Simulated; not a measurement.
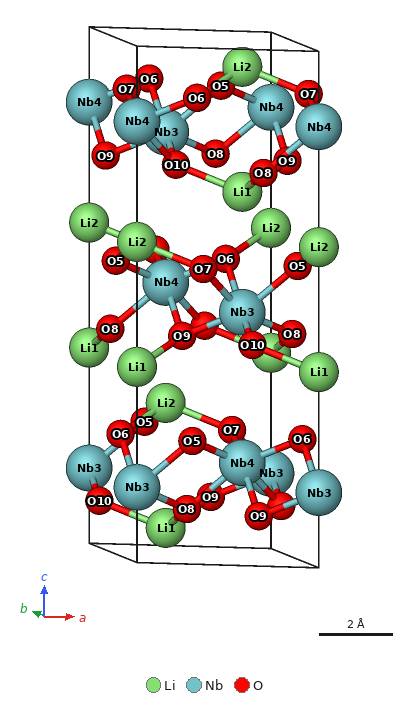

*The structure (ball-and-stick view of the cell 3 times as large as that of the calculation, set on its symmetry axes, seen slightly off an axis; atoms are numbered from 1 in the order of the input).*

Near neighbours in the crystal (not all of them lie inside the picture): Li has 3 O at 2.01 Å; Nb has 6 O at 1.92 to 2.06 Å; O has 1 Li at 2.01 Å and 2 Nb at 1.92 to 2.06 Å.

# Single-point calculation of LiNbO₃

System: LiNbO₃ (R-3, 10 atoms in the cell).
Method: DFT PBE+D3(BJ), scalar-relativistic, plane waves, PAW, no spin polarisation.

The structure derives from an entry of the Crystallography Open Database. Figures and captions count atoms from 1; the log counts them from 0 in places.

### The program's output
```
Engine: dft, x86_64-unknown-linux-gnu
Pseudopotentials: kind: paw
Pseudopotential: Li, paw, valence charge 3, recommended cutoff 420 eV (normal), Li.paw
Pseudopotential: Nb, paw, valence charge 13, recommended cutoff 420 eV (normal), Nb.paw
Pseudopotential: O, paw, valence charge 6, recommended cutoff 420 eV (normal), O.paw
Functional definition: PBE
  parameter kappa = 0.804
  parameter beta = 0.06672455060314922
  exchange = pbe_x(kappa = kappa, mu = beta*pi^2/3)
  correlation = pbe_c(beta = beta)
Crystal: 10 atoms, lattice volume = 112.578 Å³
Basis set: ecut = 420 eV, 2223 PW (Γ), exchange–correlation on 80×80×80 points (8 copies of the dense FFT grid, shifted against one another)
Bands: 44, of which v1, the nominal top of the filled ones, is band 34 counted from 1 (33 counted from 0)
Symmetry: 6 space group operations
Space group: R-3 (ITA 148), of the structure as read, at distance tolerance 4.8e-5 Å
k-points: 40 of 216
Non-local potential: Li, projectors of the file, l = 0: 3, l = 1: 2, l = 2: 1
Non-local potential: Nb, projectors of the file, l = 0: 3, l = 1: 2, l = 2: 2, l = 3: 1
Non-local potential: O, projectors of the file, l = 0: 2, l = 1: 2, l = 2: 1
PAW form: soft (Blöchl's): semilocal exchange-correlation on the pseudo side does not see the compensation charge
PAW one-centre angular grid: Li, 110 points (default); XC on 64 Gauss nodes
PAW one-centre angular grid: Nb, 590 points (default); XC on 64 Gauss nodes
PAW one-centre angular grid: O, 110 points (default); XC on 64 Gauss nodes
Initial density: superposition of atomic densities (neutral atoms: chi_scale 0, normalization atom), corrected by the library's trained network
Initial wavefunctions: pseudopotential atomic-orbital guess
Functional: x = pbe(κ = 0.804, μ = 0.2195149727645171), c = pbe(β = 0.06672455060314922)
SCF iter   1: F=—  HF=-12931.020635 eV  |F-HF|=—  |Δ(HF+E_count)|=         —  Δρ=4.17e-3  dr2=7.92e-3  ethr=1.77e-3  ⟨swp⟩=6.1  Hψ=6974  notcnv=0
preconditioner: auto → Resta (q_TF=auto, 2.508 Å⁻¹)  ε∞=5.4  [insulator: Δε(μ)=3.744 eV  Ē_g=11.567 eV  σ=0.100 eV  W_gap=1.00  n_scr=26 (ndim 8)  ℏωp=24.2 eV  f_vac=0.026  D(μ)=0.00/eV (n_scr^D=0)  ε∞_Penn≈5.4]
SCF iter   2: F=—  HF=-12931.022475 eV  |F-HF|=—  |Δ(HF+E_count)|=   1.84e-3  Δρ=2.00e-3  dr2=1.89e-3  ethr=1.16e-5  ⟨swp⟩=2.3  Hψ=3017  notcnv=0
SCF iter   3: F=—  HF=-12931.022982 eV  |F-HF|=—  |Δ(HF+E_count)|=   5.07e-4  Δρ=9.19e-4  dr2=4.42e-4  ethr=2.78e-6  ⟨swp⟩=2.4  Hψ=2370  notcnv=0
automatic band count: iteration 3 solves 40 bands in place of 44: the levels show a gap, and the empty bands left out lie too high to hold charge; the band table lists the bands solved (type scf.n_extra_bands for more)
SCF iter   4: F=—  HF=-12931.023125 eV  |F-HF|=—  |Δ(HF+E_count)|=   1.43e-4  Δρ=1.16e-4  dr2=1.42e-5  ethr=6.50e-7  ⟨swp⟩=2.0  Hψ=2326  notcnv=0
SCF iter   5: F=—  HF=-12931.023130 eV  |F-HF|=—  |Δ(HF+E_count)|=   4.53e-6  Δρ=3.18e-5  dr2=1.14e-6  ethr=2.10e-8  ⟨swp⟩=2.3  Hψ=2511  notcnv=0
SCF iter   6: F=—  HF=-12931.023130 eV  |F-HF|=—  |Δ(HF+E_count)|=   2.78e-7  Δρ=9.88e-6  dr2=1.34e-7  ethr=1.68e-9  ⟨swp⟩=2.0  Hψ=2314  notcnv=0
SCF iter   7: F=-12931.023130 eV  HF=-12931.023130 eV  |F-HF|=2.26e-9  |Δ(HF+E_count)|=   2.52e-8  Δρ=1.89e-6  dr2=4.75e-9  ethr=1.47e-10  ⟨swp⟩=4.0  Hψ=5148  notcnv=0
SCF 1 converged in 7 iterations: F = -12931.023130 eV  dr2 = 4.75e-9
  greatest PAW one-centre occupation: 1.000 electrons in one spin orbital (limit 2), on the Li atom at site 1 (counted from 0), in its partial waves of l = 0
SCF converged after 7 iterations
Free energy (F): -12931.023130 eV
Harris-Foulkes:  -12931.023130 eV  (|F-HF|=2.26e-9)
Internal energy: -12931.023130 eV  (E = F + TS)
E sigma→0 (E₀):  -12931.023130 eV
Fermi energy:    8.356432 eV
--- Per-component energies (eV) ---
  E_band       = -573.677817
  E_kinetic    = 1890.131163
  E_local      = -4900.730967  (includes V_loc(G=0)·N_el)
  E_nonlocal   = 450.365088
  E_hartree    = 1730.297158
  E_xc         = -819.026099
  E_vxc        = -1023.057568  (∫ρ·V_xc dr)
  E_paw        = -7134.121546  (= ΣΔE_a)
  E_vpaw       = -450.994737  (= ΣTr[D̂ρ^β])
  E_aug_tail   = 0.014799  (compensation charges beyond the density's cutoff)
  E_ewald      = -4145.804362
  E_disp       = -2.148363  (pairwise vdW)
  E_smearing   = -0.000000  (= −TS)
  E_closure    = -0.000000  (closes the sum)
  Σ components = -12931.023130   (vs F -12931.023130, Δ=0.00e0)
--- Forces (eV/Å), atoms counted from 1 ---
  atom   1  Li     0.00000000    -0.00000000    -0.29065982
  atom   2  Li     0.00000000     0.00000000     0.29065982
  atom   3  Nb     0.00000000     0.00000000    -0.41723097
  atom   4  Nb    -0.00000000    -0.00000000     0.41723097
  atom   5  O      0.56246770     0.26071957     0.87525547
  atom   6  O     -0.50702362     0.35675153     0.87525547
  atom   7  O     -0.05544408    -0.61747110     0.87525547
  atom   8  O     -0.56246770    -0.26071957    -0.87525547
  atom   9  O      0.50702362    -0.35675153    -0.87525547
  atom  10  O      0.05544408     0.61747110    -0.87525547
  max |Σ_I F_I| component: 2.22e-16 eV/Å
--- Stress (GPa, compression-positive) ---
        1.414060       0.000002      -0.000000
       -0.000002       1.414060      -0.000000
       -0.000000      -0.000000       4.701327
  P = ⅓ Tr σ = 2.5098 GPa (25.098 kbar)
--- Band table (eV; the first three rows and the last of 40) ---
  k-point 0: bands = ["-47.6292", "-47.5399", "-36.1078", "-36.1025", "-24.1247", "-24.1247", "-23.8296", "-23.6589", "-23.6242", "-23.6242", "-10.5380", "-9.5627", "-9.5627", "-8.9937", "-8.9937", "-8.9314", "2.2689", "2.8465", "2.8465", "2.9123", "2.9123", "3.5458", "3.5458", "3.5494", "4.4053", "4.8587", "4.8587", "5.1989", "5.8848", "6.0751", "6.0751", "6.1907", "6.1907", "6.1943", "10.6505", "10.8504", "10.9971", "10.9971", "11.5808", "11.5808"]
  k-point 1: bands = ["-47.6239", "-47.5452", "-36.1075", "-36.1028", "-24.1387", "-24.1090", "-23.8125", "-23.7068", "-23.6208", "-23.5997", "-10.4418", "-9.6214", "-9.5702", "-9.0678", "-9.0319", "-8.8432", "2.3332", "2.4611", "2.5735", "2.9271", "3.2335", "3.5041", "3.5445", "3.8646", "4.2881", "4.7155", "5.1106", "5.5551", "5.7103", "5.7846", "6.0086", "6.1660", "6.2336", "6.3053", "10.5314", "10.8665", "11.0210", "11.1557", "11.4912", "11.5531"]
  k-point 2: bands = ["-47.6104", "-47.5588", "-36.1068", "-36.1035", "-24.1643", "-24.0698", "-23.7839", "-23.7696", "-23.6278", "-23.5746", "-10.1989", "-9.7480", "-9.5852", "-9.1664", "-9.1089", "-8.7585", "2.1501", "2.3517", "2.5946", "2.7276", "2.9919", "3.6398", "4.0051", "4.1766", "4.1972", "4.5600", "5.0704", "5.5318", "5.7694", "5.8712", "5.8949", "6.1565", "6.2053", "6.4174", "10.3876", "10.6640", "11.0685", "11.2768", "11.5031", "11.5857"]
  k-point 39: bands = ["-47.6289", "-47.5401", "-36.1072", "-36.1032", "-24.1258", "-24.1258", "-23.8380", "-23.6524", "-23.6233", "-23.6233", "-10.3930", "-9.5671", "-9.5671", "-9.1102", "-8.9819", "-8.9819", "2.7337", "2.7337", "3.0507", "3.0874", "3.0874", "3.3620", "3.6620", "3.6620", "4.3929", "4.5840", "4.5840", "4.6590", "5.5561", "5.9678", "6.0835", "6.0835", "6.1856", "6.1856", "10.2383", "11.0634", "11.0634", "11.5401", "11.5401", "11.5833"]
```

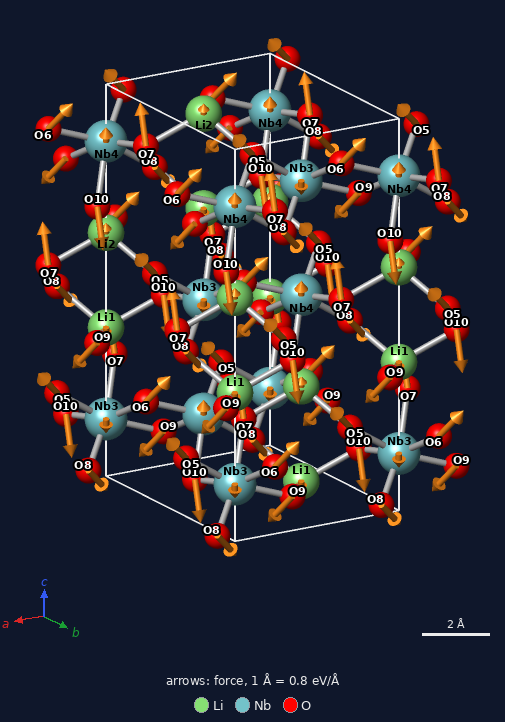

*Forces on the atoms as orange arrows (ball-and-stick view of the cell 3 times as large as that of the calculation, set on its symmetry axes, seen at an oblique angle; bonded neighbours outside the cell are drawn too; atoms are numbered from 1 in the order of the input).*

The largest act on all 6 O atoms (1.07 eV/Å); Nb3, Nb4 (0.42 eV/Å). The geometry is not a stationary point of this energy.

The run was set up as follows.

### The input
```yaml
crystal:
  lattice:
    - [2.606, 1.5045748015, 4.7853333333]
    - [-2.606, 1.5045748015, 4.7853333333]
    - [0.0, -3.009149603, 4.7853333333]
  atoms:
    - { symbol: Li, position: [0.379, 0.379, 0.379] }
    - { symbol: Li, position: [0.621, 0.621, 0.621] }
    - { symbol: Nb, position: [0.1457, 0.1457, 0.1457] }
    - { symbol: Nb, position: [0.8543, 0.8543, 0.8543] }
    - { symbol: O, position: [0.546, 0.943, 0.225] }
    - { symbol: O, position: [0.225, 0.546, 0.943] }
    - { symbol: O, position: [0.943, 0.225, 0.546] }
    - { symbol: O, position: [0.454, 0.057, 0.775] }
    - { symbol: O, position: [0.775, 0.454, 0.057] }
    - { symbol: O, position: [0.057, 0.775, 0.454] }
basis:
  ecutwfc: 420
kpoints:
  mp_grid: { grid: [6, 6, 6] }
hamiltonian:
  xc: pbe
  dispersion: d3bj
scf:
  occupations: { method: gaussian, width: 0.1 }
output:
  forces: true
  stress: true
  eigenvalues: true
```

Launched with:
```bash
dft run input.yaml --threads 2 --pin off --max-ram 5120MiB --backend cpu --events-out ev --progress --plain --runs-dir out
```

### Results in brief

```csv
quantity,value
outcome,converged
space group (tolerance 0.01 Å),R-3 (148)
electrons treated,68
free energy,−12931.0231 eV
Fermi energy,8.356 eV
gap on the k-point mesh,3.77 eV
pressure,2.51 GPa
largest force (length of the vector),1.073 eV/Å
hardware,"2 threads of AMD EPYC (Zen 5), 16 GiB of memory available, shared host"
wall time,1.8 s (CPU time 3.4 s)
peak memory,0.54 GiB
```
